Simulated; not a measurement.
# Y2S3: a trial structure relaxed

Where does Y2S3 go from the start given, structure listed in a database for this formula (P2_1/m, No. 11)?

Method: DFT PBE, scalar-relativistic, plane waves, PAW.

### 1 The starting structure

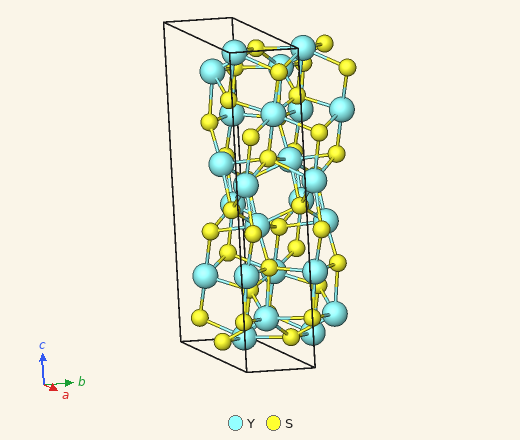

Start, viewed slightly off an axis; yttrium teal, sulfur yellow. 1×2×1 cells are drawn.

As a file:

```cif
data_structure
_symmetry_space_group_name_H-M 'P 1'
_symmetry_Int_Tables_number 1
_cell_length_a 10.2052
_cell_length_b 4.0336
_cell_length_c 17.6309
_cell_angle_alpha 90.000
_cell_angle_beta 98.664
_cell_angle_gamma 90.000
_cell_volume 717.46
loop_
_atom_site_label
_atom_site_type_symbol
_atom_site_fract_x
_atom_site_fract_y
_atom_site_fract_z
_atom_site_occupancy
Y1 Y 0.18883 0.75000 0.02050 1
Y2 Y 0.81117 0.25000 0.97950 1
Y3 Y 0.12430 0.75000 0.43020 1
Y4 Y 0.87570 0.25000 0.56980 1
Y5 Y 0.82972 0.75000 0.78131 1
Y6 Y 0.17028 0.25000 0.21869 1
Y7 Y 0.18734 0.75000 0.72055 1
Y8 Y 0.81266 0.25000 0.27945 1
Y9 Y 0.48661 0.75000 0.39881 1
Y10 Y 0.51339 0.25000 0.60119 1
Y11 Y 0.54891 0.75000 0.11467 1
Y12 Y 0.45109 0.25000 0.88533 1
S1 S 0.05163 0.75000 0.57525 1
S2 S 0.94837 0.25000 0.42475 1
S3 S 0.26928 0.75000 0.87301 1
S4 S 0.73072 0.25000 0.12699 1
S5 S 0.61564 0.75000 0.96699 1
S6 S 0.38436 0.25000 0.03301 1
S7 S 0.63843 0.75000 0.28223 1
S8 S 0.36157 0.25000 0.71777 1
S9 S 0.00719 0.75000 0.26805 1
S10 S 0.99281 0.25000 0.73195 1
S11 S 0.71056 0.75000 0.63096 1
S12 S 0.28944 0.25000 0.36904 1
S13 S 0.95077 0.75000 0.92428 1
S14 S 0.04923 0.25000 0.07572 1
S15 S 0.31888 0.75000 0.18212 1
S16 S 0.68112 0.25000 0.81788 1
S17 S 0.36794 0.75000 0.53145 1
S18 S 0.63206 0.25000 0.46855 1
```

### 2 A first look at the start

The input, input.yaml:

```yaml
crystal:
  lattice:
    - [10.205179926, 0.0, 0.0]
    - [0.0, 4.03355152, 0.0]
    - [-2.6559301522, 0.0, 17.4297404193]
  atoms:
    - { symbol: "Y", position: [0.18882634, 0.75, 0.02049649] }
    - { symbol: "Y", position: [0.81117366, 0.25, 0.97950351] }
    - { symbol: "Y", position: [0.12430139, 0.75, 0.43019717] }
    - { symbol: "Y", position: [0.87569861, 0.25, 0.56980283] }
    - { symbol: "Y", position: [0.82972478, 0.75, 0.78131047] }
    - { symbol: "Y", position: [0.17027522, 0.25, 0.21868953] }
    - { symbol: "Y", position: [0.18734354, 0.75, 0.72054924] }
    - { symbol: "Y", position: [0.81265646, 0.25, 0.27945076] }
    - { symbol: "Y", position: [0.48661205, 0.75, 0.39880834] }
    - { symbol: "Y", position: [0.51338795, 0.25, 0.60119166] }
    - { symbol: "Y", position: [0.54890949, 0.75, 0.11467272] }
    - { symbol: "Y", position: [0.45109051, 0.25, 0.88532728] }
    - { symbol: S, position: [0.05162712, 0.75, 0.57525459] }
    - { symbol: S, position: [0.94837288, 0.25, 0.42474541] }
    - { symbol: S, position: [0.26927806, 0.75, 0.87300842] }
    - { symbol: S, position: [0.73072194, 0.25, 0.12699158] }
    - { symbol: S, position: [0.61563511, 0.75, 0.96699001] }
    - { symbol: S, position: [0.38436489, 0.25, 0.03300999] }
    - { symbol: S, position: [0.63843466, 0.75, 0.28222952] }
    - { symbol: S, position: [0.36156534, 0.25, 0.71777048] }
    - { symbol: S, position: [0.00718769, 0.75, 0.26804989] }
    - { symbol: S, position: [0.99281231, 0.25, 0.73195011] }
    - { symbol: S, position: [0.71056416, 0.75, 0.63096428] }
    - { symbol: S, position: [0.28943584, 0.25, 0.36903572] }
    - { symbol: S, position: [0.95077477, 0.75, 0.92427986] }
    - { symbol: S, position: [0.04922523, 0.25, 0.07572014] }
    - { symbol: S, position: [0.31888013, 0.75, 0.18211985] }
    - { symbol: S, position: [0.68111987, 0.25, 0.81788015] }
    - { symbol: S, position: [0.36794323, 0.75, 0.53144994] }
    - { symbol: S, position: [0.63205677, 0.25, 0.46855006] }
basis:
  ecutwfc: 420
kpoints:
  mp_grid: { grid: [2, 4, 1] }
hamiltonian:
  xc: pbe
scf:
  occupations: { method: gaussian, width: 0.1 }
  lower_state_search: "off"
output:
  forces: true
  stress: true
  eigenvalues: true
```

On the command line:

```console
$ dft run input.yaml --threads 4 --pin off --max-ram 10240MiB --backend cpu --events-out ev --progress --plain --runs-dir out
```

The program printed:

```text
[... 33 lines left out ...]
SCF 1 converged in 7 iterations: F = -62484.460063 eV  dr2 = 2.58e-8
SCF converged after 7 iterations
Free energy (F): -62484.460063 eV
Harris-Foulkes:  -62484.460063 eV  (|F-HF|=2.44e-8)
Internal energy: -62484.460063 eV  (E = F + TS)
E sigma→0 (E₀):  -62484.460063 eV
Fermi energy:    8.048337 eV
--- Per-component energies (eV) ---
  E_band       = -1474.928570
  E_kinetic    = 5596.349619
  E_local      = -10105.948474  (includes V_loc(G=0)·N_el)
  E_nonlocal   = 1101.862229
  E_hartree    = 3325.051215
  E_xc         = -3850.761282
  E_vxc        = -3992.168667  (∫ρ·V_xc dr)
  E_paw        = -44708.297156  (= ΣΔE_a)
  E_vpaw       = -725.129384  (= ΣTr[D̂ρ^β])
  E_aug_tail   = 0.000066  (compensation charges beyond the density's cutoff)
  E_ewald      = -13842.716280
  E_smearing   = -0.000000  (= −TS)
  E_closure    = 0.000000  (closes the sum)
  Σ components = -62484.460063   (vs F -62484.460063, Δ=0.00e0)
--- Forces (eV/Å), atoms counted from 1 ---
  atom   1  Y      0.00328130    -0.00000000     0.00061215
  atom   2  Y     -0.00328130     0.00000000    -0.00061215
  atom   3  Y      0.00960836     0.00000000    -0.01990283
  atom   4  Y     -0.00960836    -0.00000000     0.01990283
  atom   5  Y     -0.00918576    -0.00000000     0.01039307
  atom   6  Y      0.00918576     0.00000000    -0.01039307
  atom   7  Y      0.01715055    -0.00000000     0.00185935
  atom   8  Y     -0.01715055     0.00000000    -0.00185935
  atom   9  Y     -0.00980714    -0.00000000     0.02080958
  atom  10  Y      0.00980714     0.00000000    -0.02080958
  atom  11  Y     -0.00656729    -0.00000000     0.02312391
  atom  12  Y      0.00656729     0.00000000    -0.02312391
  atom  13  S     -0.00146678     0.00000000    -0.01315177
  atom  14  S      0.00146678    -0.00000000     0.01315177
  atom  15  S     -0.01054849    -0.00000000     0.00802092
  atom  16  S      0.01054849     0.00000000    -0.00802092
  atom  17  S     -0.02227510    -0.00000000     0.00621699
  atom  18  S      0.02227510     0.00000000    -0.00621699
  atom  19  S     -0.00028227     0.00000000    -0.03024161
  atom  20  S      0.00028227    -0.00000000     0.03024161
  atom  21  S      0.00568724    -0.00000000     0.01350895
  atom  22  S     -0.00568724     0.00000000    -0.01350895
  atom  23  S     -0.00376206     0.00000000    -0.02864935
  atom  24  S      0.00376206    -0.00000000     0.02864935
  atom  25  S      0.02317093    -0.00000000     0.01707534
  atom  26  S     -0.02317093     0.00000000    -0.01707534
  atom  27  S      0.01209481     0.00000000    -0.01648265
  atom  28  S     -0.01209481    -0.00000000     0.01648265
  atom  29  S     -0.00791881    -0.00000000     0.00573974
  atom  30  S      0.00791881     0.00000000    -0.00573974
  max |Σ_I F_I| component: 6.94e-18 eV/Å
--- Stress (GPa, compression-positive) ---
        0.217890      -0.000000       0.007600
       -0.000000       0.291096      -0.000000
        0.007600      -0.000000       0.268818
  P = ⅓ Tr σ = 0.2593 GPa (2.593 kbar)
--- Band table (eV; the first three rows and the last of 6) ---
  k-point 0: bands = ["-34.9336", "-34.9288", "-34.8158", "-34.8132", "-34.7449", "-34.7449", "-34.5291", "-34.5276", "-34.4818", "-34.4818", "-34.4353", "-34.4330", "-15.0106", "-14.9882", "-14.9553", "-14.8981", "-14.8919", "-14.8732", "-14.8517", "-14.8374", "-14.8275", "-14.7953", "-14.7920", "-14.7877", "-14.7861", "-14.7811", "-14.7515", "-14.7476", "-14.6906", "-14.6906", "-14.5941", "-14.5855", "-14.5802", "-14.5668", "-14.5342", "-14.5331", "-14.5302", "-14.5055", "-14.5025", "-14.4954", "-14.4665", "-14.4553", "-14.4550", "-14.4290", "-14.4121", "-14.4069", "-14.4015", "-14.3981", "-5.0386", "-4.7453", "-4.7164", "-4.4125", "-4.3479", "-4.2199", "-4.1698", "-4.1156", "-4.0732", "-4.0165", "-3.9569", "-3.8767", "-3.8605", "-3.8019", "-3.8001", "-3.6715", "-3.6253", "-3.5572", "3.4494", "3.5369", "3.6326", "3.7126", "3.8324", "3.8905", "3.9284", "3.9702", "4.1666", "4.2082", "4.2408", "4.3615", "4.3833", "4.5673", "4.5696", "4.7031", "4.7087", "4.7547", "4.7622", "4.8014", "4.8280", "4.8479", "4.8952", "4.9149", "5.0758", "5.1096", "5.2466", "5.3239", "5.4270", "5.4316", "5.5533", "5.5533", "5.5804", "5.7222", "5.7792", "5.7971", "5.9078", "6.0003", "6.1210", "6.1502", "6.1919", "6.2492", "6.2917", "6.3641", "6.3824", "6.4058", "6.4542", "6.6146", "6.6505", "6.7942", "6.8047", "6.8485", "7.0915", "7.2964", "8.8003", "9.0283", "9.1511", "9.2852", "9.5692", "9.7482", "10.0228", "10.1189", "10.3228", "10.4838", "10.5514", "10.5795", "10.6194", "10.6746", "10.7221", "10.7269", "10.8181", "10.9408", "10.9591"]
  k-point 1: bands = ["-34.9302", "-34.9268", "-34.8128", "-34.8109", "-34.7422", "-34.7422", "-34.5262", "-34.5252", "-34.4789", "-34.4789", "-34.4324", "-34.4307", "-15.0003", "-14.9688", "-14.9658", "-14.9525", "-14.9232", "-14.8987", "-14.8659", "-14.8659", "-14.8189", "-14.8102", "-14.8062", "-14.7886", "-14.7836", "-14.7822", "-14.7611", "-14.7610", "-14.7446", "-14.7419", "-14.5812", "-14.5778", "-14.5716", "-14.5696", "-14.5561", "-14.5464", "-14.5365", "-14.5326", "-14.5243", "-14.5238", "-14.5153", "-14.5073", "-14.4634", "-14.4622", "-14.4417", "-14.4254", "-14.4126", "-14.3994", "-4.7178", "-4.4923", "-4.4451", "-4.2959", "-4.2491", "-4.1702", "-4.0854", "-4.0627", "-4.0113", "-3.9832", "-3.9340", "-3.9107", "-3.8363", "-3.7987", "-3.7850", "-3.6715", "-3.6590", "-3.6136", "3.5951", "3.6238", "3.7148", "3.7745", "3.8112", "3.8870", "3.9483", "4.0383", "4.0460", "4.1154", "4.1769", "4.2481", "4.3940", "4.3960", "4.4545", "4.4768", "4.5384", "4.6082", "4.6372", "4.6947", "4.6957", "4.7765", "4.8023", "4.8153", "4.9214", "4.9708", "5.1026", "5.1405", "5.1550", "5.3948", "5.4031", "5.4485", "5.4556", "5.6164", "5.6461", "5.6570", "5.7031", "5.8494", "5.8820", "5.9033", "5.9753", "5.9854", "6.0751", "6.1225", "6.1578", "6.2823", "6.3387", "6.4011", "6.5486", "6.6474", "6.6658", "6.7453", "6.7933", "6.9357", "9.3916", "9.7472", "9.8771", "9.9341", "9.9469", "10.0654", "10.1149", "10.2389", "10.3234", "10.4672", "10.5354", "10.5746", "10.6065", "10.6388", "10.7293", "10.8053", "10.8932", "10.9369", "10.9454"]
  k-point 2: bands = ["-34.9258", "-34.9258", "-34.8092", "-34.8092", "-34.7395", "-34.7395", "-34.5230", "-34.5230", "-34.4760", "-34.4760", "-34.4289", "-34.4289", "-15.0351", "-15.0351", "-14.9499", "-14.9499", "-14.9297", "-14.9297", "-14.9116", "-14.9116", "-14.8331", "-14.8331", "-14.7930", "-14.7930", "-14.7817", "-14.7817", "-14.7767", "-14.7767", "-14.7484", "-14.7484", "-14.6309", "-14.6309", "-14.6100", "-14.6100", "-14.5795", "-14.5795", "-14.5397", "-14.5397", "-14.5195", "-14.5195", "-14.5106", "-14.5106", "-14.4874", "-14.4874", "-14.4247", "-14.4247", "-14.4113", "-14.4113", "-4.3262", "-4.3262", "-4.2174", "-4.2174", "-4.1373", "-4.1373", "-3.9888", "-3.9888", "-3.9199", "-3.9199", "-3.8985", "-3.8985", "-3.8248", "-3.8248", "-3.7195", "-3.7195", "-3.6701", "-3.6701", "3.2104", "3.2104", "3.2945", "3.2945", "3.7783", "3.7783", "3.9666", "3.9666", "4.0966", "4.0966", "4.2388", "4.2388", "4.3230", "4.3230", "4.4114", "4.4114", "4.5051", "4.5051", "4.7512", "4.7512", "4.7734", "4.7734", "4.7938", "4.7938", "5.0035", "5.0035", "5.0616", "5.0616", "5.2595", "5.2595", "5.3250", "5.3250", "5.3710", "5.3710", "5.6158", "5.6158", "5.7919", "5.7919", "5.8378", "5.8378", "5.8846", "5.8846", "5.9946", "5.9946", "6.1130", "6.1130", "6.2930", "6.2930", "6.3474", "6.3474", "6.3929", "6.3929", "6.5619", "6.5619", "9.5949", "9.5949", "10.0869", "10.0869", "10.1359", "10.1359", "10.2238", "10.2238", "10.5342", "10.5342", "10.6795", "10.6795", "10.8179", "10.8179", "11.0246", "11.0246", "11.2124", "11.2124", "11.4126"]
  k-point 5: bands = ["-34.9258", "-34.9258", "-34.8092", "-34.8092", "-34.7395", "-34.7395", "-34.5230", "-34.5230", "-34.4760", "-34.4760", "-34.4289", "-34.4289", "-15.0351", "-15.0351", "-14.9495", "-14.9495", "-14.9269", "-14.9269", "-14.9131", "-14.9131", "-14.8377", "-14.8377", "-14.7944", "-14.7944", "-14.7776", "-14.7776", "-14.7763", "-14.7763", "-14.7483", "-14.7483", "-14.6322", "-14.6322", "-14.6096", "-14.6096", "-14.5751", "-14.5751", "-14.5426", "-14.5426", "-14.5196", "-14.5196", "-14.5111", "-14.5111", "-14.4889", "-14.4889", "-14.4252", "-14.4252", "-14.4095", "-14.4095", "-4.3180", "-4.3180", "-4.2234", "-4.2234", "-4.1125", "-4.1125", "-4.0258", "-4.0258", "-3.9346", "-3.9346", "-3.8924", "-3.8924", "-3.8258", "-3.8258", "-3.7041", "-3.7041", "-3.6656", "-3.6656", "3.3170", "3.3170", "3.4061", "3.4061", "3.6100", "3.6100", "3.7936", "3.7936", "4.0060", "4.0060", "4.1969", "4.1969", "4.3545", "4.3545", "4.4984", "4.4984", "4.5958", "4.5958", "4.6850", "4.6850", "4.7179", "4.7179", "4.8325", "4.8325", "5.0169", "5.0169", "5.1133", "5.1133", "5.2326", "5.2326", "5.4388", "5.4388", "5.4650", "5.4650", "5.5872", "5.5872", "5.7659", "5.7659", "5.8217", "5.8217", "5.8903", "5.8903", "6.0235", "6.0235", "6.1603", "6.1603", "6.2301", "6.2301", "6.3409", "6.3409", "6.4141", "6.4141", "6.5239", "6.5239", "9.6187", "9.6187", "9.7800", "9.7800", "10.3105", "10.3105", "10.3509", "10.3509", "10.5362", "10.5362", "10.5498", "10.5498", "10.7757", "10.7757", "10.9948", "10.9948", "11.2246", "11.2246", "11.4562"]
```

It took 11 s on 4 threads of Arm Neoverse V2, shared host; peak memory 2.5 GiB.

The probe gives pressure 0.3 GPa, largest force 0.03 eV/Å, gap on this mesh 1.50 eV. The gap decides the next run's mesh: 4×8×2 points and a smearing of 0.02 eV.

(Continued in part 2 of 2.)
